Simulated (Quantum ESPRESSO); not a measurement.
**Energy mapping worked by hand: GdPd3**

Aim: get Heisenberg couplings of GdPd3 from the energies of collinear orders, with pencil and paper, and test them on an order left out of the fit.

Program: Quantum ESPRESSO 7.5. Level of theory: PBE; plane waves with SSSP 1.3 efficiency PBE potentials, no spin-orbit coupling. Results are calculated unless marked as measured.

The database entry behind the starting cell differs from later determinations by our own check (about 0.3 % short), so it need not match the best structure at ambient conditions.

## 1. Set-up

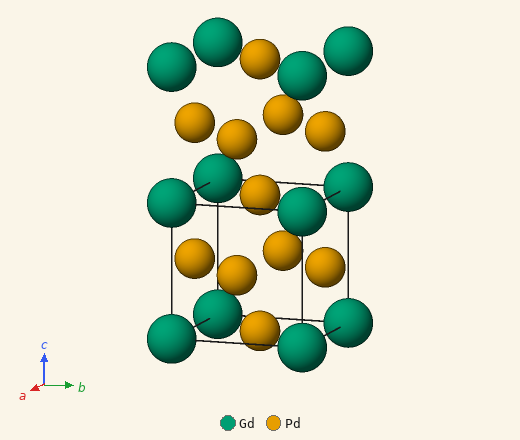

The starting structure, seen slightly off an axis (gadolinium teal, palladium orange). 1×1×2 cells are drawn. Some periodic images of atoms are drawn too.

The cell comes from the Crystallography Open Database.

## 2. The parallel order

All energies count from this run.

Input file pw.in:

```
&CONTROL
  calculation = 'scf'
  prefix = 'pwscf'
  outdir = './tmp'
  pseudo_dir = './pseudo'
  disk_io = 'nowf'
/
&SYSTEM
  ibrav = 0
  nat = 4
  ntyp = 2
  ecutwfc = 60
  ecutrho = 400
  nbnd = 50
  occupations = 'smearing'
  smearing = 'mv'
  degauss = 0.01984463
  nspin = 2
  starting_magnetization(1) = 0.3889
  starting_magnetization(2) = 0
/
&ELECTRONS
  conv_thr = 8d-09
  electron_maxstep = 150
  mixing_beta = 0.3
  diagonalization = 'paro'
/
ATOMIC_SPECIES
Gd    157.2500 Gd.paw.z_18.atompaw.wentzcovitch.v1.2.upf
Pd    106.4200 Pd_ONCV_PBE-1.0.oncvpsp.upf
CELL_PARAMETERS angstrom
   4.0800000000    0.0000000000    0.0000000000
   0.0000000000    4.0800000000    0.0000000000
   0.0000000000    0.0000000000    4.0800000000
ATOMIC_POSITIONS crystal
Gd      0.0000000000    0.0000000000    0.0000000000
Pd      0.0000000000    0.5000000000    0.5000000000
Pd      0.5000000000    0.0000000000    0.5000000000
Pd      0.5000000000    0.5000000000    0.0000000000
K_POINTS automatic
8 8 8 0 0 0
```

Started as:

```console
$ OMP_NUM_THREADS=1 mpirun -n 4 pw.x -nk 4 -in pw.in > pw.out
```

Log:

```text
Program PWSCF v.7.5 starts
     [... lines left out ...]
     number of atoms/cell      =            4
     [... lines left out ...]
     number of electrons       =        72.00
     number of Kohn-Sham states=           50
     kinetic-energy cutoff     =      60.0000  Ry
     charge density cutoff     =     400.0000  Ry
     scf convergence threshold =      8.0E-09
     [... lines left out ...]
     48 Sym. Ops., with inversion, found
     [... lines left out ...]
     number of k points=    35  Marzari-Vanderbilt smearing, width (Ry)=  0.0198
     [... lines left out ...]
     Minimization algorithm failed to find Fermi energy: reverting to bisection
     [... lines left out ...]
     iteration # 15     ecut=    60.00 Ry     beta= 0.30
     [... lines left out ...]
     Minimization algorithm failed to find Fermi energy: reverting to bisection
     [... lines left out ...]
     Magnetic moment per site  (integrated on atomic sphere of radius R)
     atom   1 (R=0.292)  charge= 15.5002  magn=  6.9284
     atom   2 (R=0.292)  charge= 16.8570  magn=  0.0107
     atom   3 (R=0.292)  charge= 16.8570  magn=  0.0107
     atom   4 (R=0.292)  charge= 16.8570  magn=  0.0107
     [... lines left out ...]
     the Fermi energy is    18.9808 ev
!    total energy              =   -1443.85901940 Ry
     estimated scf accuracy    <          7.7E-09 Ry
     smearing contrib. (-TS)   =       0.00393772 Ry
     [... lines left out ...]
     total magnetization       =     7.07 Bohr mag/cell
     absolute magnetization    =     7.08 Bohr mag/cell
     convergence has been achieved in  15 iterations
   JOB DONE.
```

The job ended after 3.7 min (4 MPI ranks of Arm Neoverse V1, shared host; peak memory 1.1 GiB; 15 min of CPU time).

Spin moment in the atom's sphere by atom:

```tsv
atom	spin moment in the atom's sphere (μB)
Gd1	6.93
Pd2	0.01
Pd3	0.01
Pd4	0.01
```

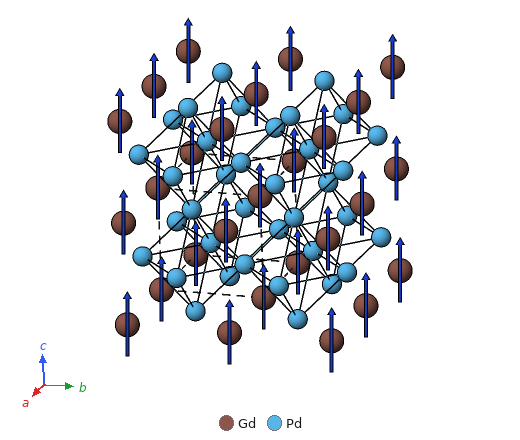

Spin moment in the atom's sphere as arrows, the longest 6.93 μB. Up and down stand for the sign. Arrows give size and sign along the axis of quantisation, drawn up and down the page. 2×2×2 cells are drawn. Some periodic images of atoms are drawn too.

Numbers from this step:

```yaml
smearing_term_ts: -0.05358 eV
magnetization: 7.068 μB
absolute_magnetization: 7.08 μB
final_state: ferromagnetic
```

## 3. The orders used for the fit

The other orders were run with the same settings, on meshes that hold the same points. Free energies are divided by the number of Gd atoms; q is in fractions of the reciprocal vectors of the first run's cell.

```tsv
order	atoms	mesh	free energy (eV)	eV per Gd	largest moment (μB)
F +	4	8×8×8	-19644.7027	-19644.7027	6.93
AF q=(0,1/2,1/2) +-	8	8×4×8	-39289.4109	-19644.7054	6.93
AF q=(0,0,1/2) +-	8	8×8×4	-39289.4075	-19644.7037	6.93
```

## 4. Counting neighbours

With E = −Σ J e_i·e_j over ordered pairs of unit vectors, turning a neighbour from parallel to opposed costs 2J a Gd atom. So an order lies 2 Σ n J over the parallel one, n being the opposed neighbours in each shell.

```tsv
shell	distance (Å)	neighbours	opposed in AF q=(0,1/2,1/2) +-	opposed in AF q=(0,0,1/2) +-	opposed in AF q=(1/2,1/2,1/2) +-
J1	4.08	6	4	2	6
J2	5.77	12	8	8	0
J3	7.07	8	0	8	8
```

Only J1 and J2 are kept.

## 5. Solving

```
2 × 4 × J1 + 2 × 8 × J2 = -2.7 meV    (AF q=(0,1/2,1/2) +-)
2 × 2 × J1 + 2 × 8 × J2 = -1.0 meV    (AF q=(0,0,1/2) +-)
J1 = -0.43 meV
J2 = +0.04 meV
```

## 6. The test

The couplings now give the orders that were left out:

```
2 × 6 × (-0.43) = -5.2 meV    (AF q=(1/2,1/2,1/2) +-)
```

The runs themselves:

```tsv
order	atoms	mesh	free energy (eV)	eV per Gd	largest moment (μB)	over the parallel order (meV)	foretold (meV)
AF q=(1/2,1/2,1/2) +-	8	4×8×8	-39289.4108	-19644.7054	6.93	-2.7	-5.2
```

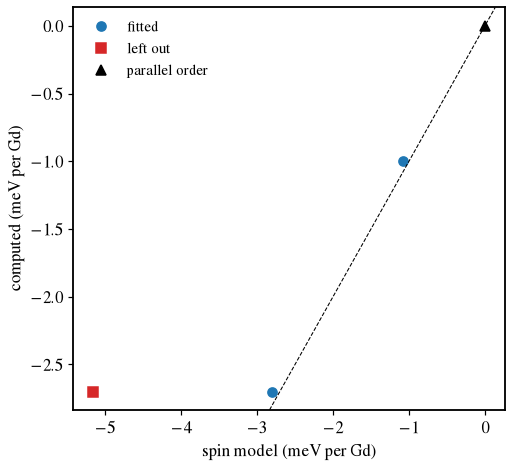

Computed energies of the orders against the model; the dashed line marks agreement.

## 7. Outcome

| Item | Value |
| --- | --- |
| J1 (Gd–Gd at 4.08 Å) | -0.43 meV |
| J2 (Gd–Gd at 5.77 Å) | 0.04 meV |
| largest miss on the orders left out | 2.5 meV |

**Reading.** The model misses the order left out by 2.5 meV, 91 % of the largest energy difference, so it fails: these couplings alone don't describe the crystal. The largest moment changes by 0.057 % between the orders. Shells that were dropped are folded into the couplings or show in the miss. The 4f shell is half filled, so the spin-only picture is fair. Without a U the 4f states are treated as itinerant, which they seldom are. The smearing is not Fermi–Dirac, so its width is no temperature.

[Logs and program files are shortened in this print: banners, set-up blocks, solver, clock and traceback lines can be left out without a mark of their own.]

[Logs are printed without paths, hosts, clocks, repeated set-up lines and the standing remarks that a program may print on its own settings, such as how far it seeks lower states.]

[Hosts, paths, dates, database ids (printed as entryN), source tags and the programs' standing remarks are cut or masked in the printed files.]

[Where a cell is said to come from a database of computed structures, the database is the Materials Project.]
